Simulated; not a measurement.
# Which transitions make the dielectric constant of BaTe?

BaTe (space group Fm3̄m, No. 225), with a = 6.820 Å. The program computed the response with PBE, from independent transitions between the bands, on a mesh of 8 × 8 × 8 k-points, with Gaussian lines of 0.25 eV full width.

By the Kramers–Kronig relation, ε₂ at all energies fixes ε₁ at zero, which with the ions held still is ε∞.

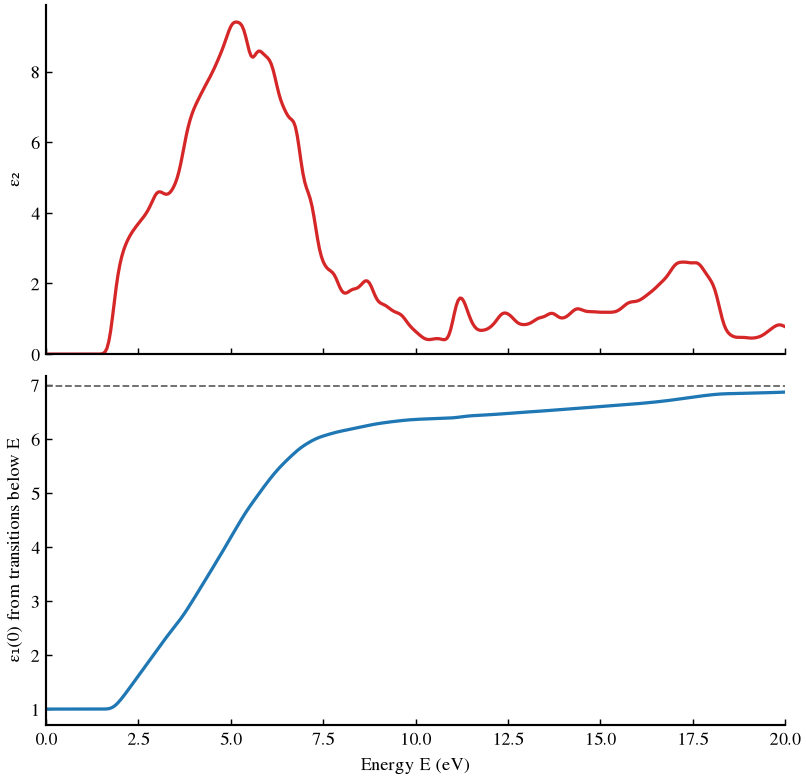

The lower curve adds up the transitions by ε₁(0) = 1 + (2/π) ∫ ε₂(E)/E dE, from zero to the energy on the axis. The dashed line marks where the run's own curve of ε₁ starts, 6.99. Half of what exceeds 1 is reached at 4.8 eV; transitions above 8 eV add 0.84. The integral ends at 6.87, so a small part comes from transitions beyond the plot. Weighted with E instead of 1/E, the same integral counts electrons: up to 20 eV it comes to 14.3 electrons for each BaTe.

Without local fields ε∞ as a rule comes out larger than with them. The attraction between electron and hole is left out; it would move strength to lower energies. PBE as a rule gives too small a gap, while the missing spin–orbit coupling, sizeable for Te, as a rule widens it.

Cost of the run (SCF and optical response, PBE, BaTe, 2 atoms, k-mesh 6×6×6, cutoff 420 eV, dense mesh 8×8×8): 5.9 s of wall time on 4 threads of Intel Xeon 6975P-C (Granite Rapids), shared host.
